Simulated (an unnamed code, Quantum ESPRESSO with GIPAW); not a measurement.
# Second-order quadrupolar lines: ²³Na in Na₂SO₄

Thenardite (Na₂SO₄) in the orthorhombic space group Fddd. The magnetic shielding tensors come from a GIPAW calculation (PBEsol, Quantum ESPRESSO), after the atoms had been relaxed in the given cell. The field gradients at the nuclei come from a PBEsol calculation by the unnamed code on the same atoms. A straight line, fitted to 4 measured shifts of other solids with a scatter of 2.1 ppm, turns shielding into shift; the zero is Na⁺ in water. ²³Na has spin 3/2. Drawn is its central transition under fast spinning, to second order in the quadrupolar coupling, with 0.53 ppm of broadening; dotted lines mark the isotropic shift.

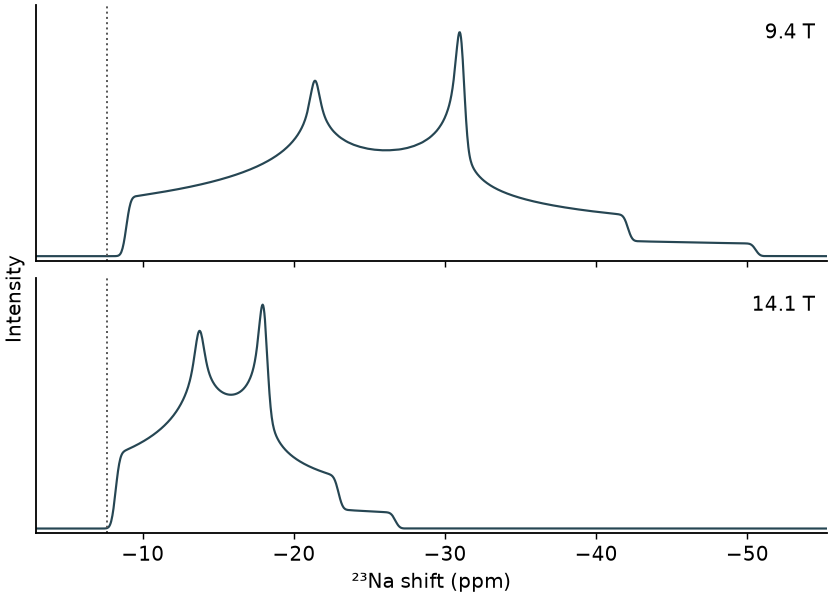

| site | neighbours | atoms in the computed cell | shift (ppm) | C_Q (MHz) | η |
| --- | --- | --- | --- | --- | --- |
| Na | six O at 2.33 to 2.52 Å | 4 | −7.6 | 2.71 | 0.53 |

The steps and horns of the line aren't separate sites; they belong to crystallites turned differently against the field. The second-order effect pulls the line to the right of its isotropic position, the centre of gravity of Na by 17.9 ppm at 9.4 T and by 8.0 ppm at 14.1 T. In ppm it falls with the square of the field, so the line also narrows by the same factor, 2.2. Measured: C_Q = 2.60 MHz, against 2.71 MHz here, in “Improved Magnetization Transfers among Quadrupolar Nuclei in Two-Dimensional Homonuclear Correlation NMR Experiments Applied to Inorganic Network Structures” (2020, PMC7024165), which quotes earlier work.

Wall times in the study that this comes from, which may hold more runs than are used here (PBEsol, Na2SO4, 14 atoms), on shared hosts:

| program | run | k-mesh | cutoff | hardware | wall time |
| --- | --- | --- | --- | --- | --- |
| unnamed code | SCF and fields at the nuclei | 4×4×4 | 420 eV | 4 threads of Arm Neoverse V1 | 2.9 s |

Each time is that of one step. Some steps read the files of earlier runs, which need not all be listed here.

[This study's Quantum ESPRESSO runs used a patched development version (8.0dev).]
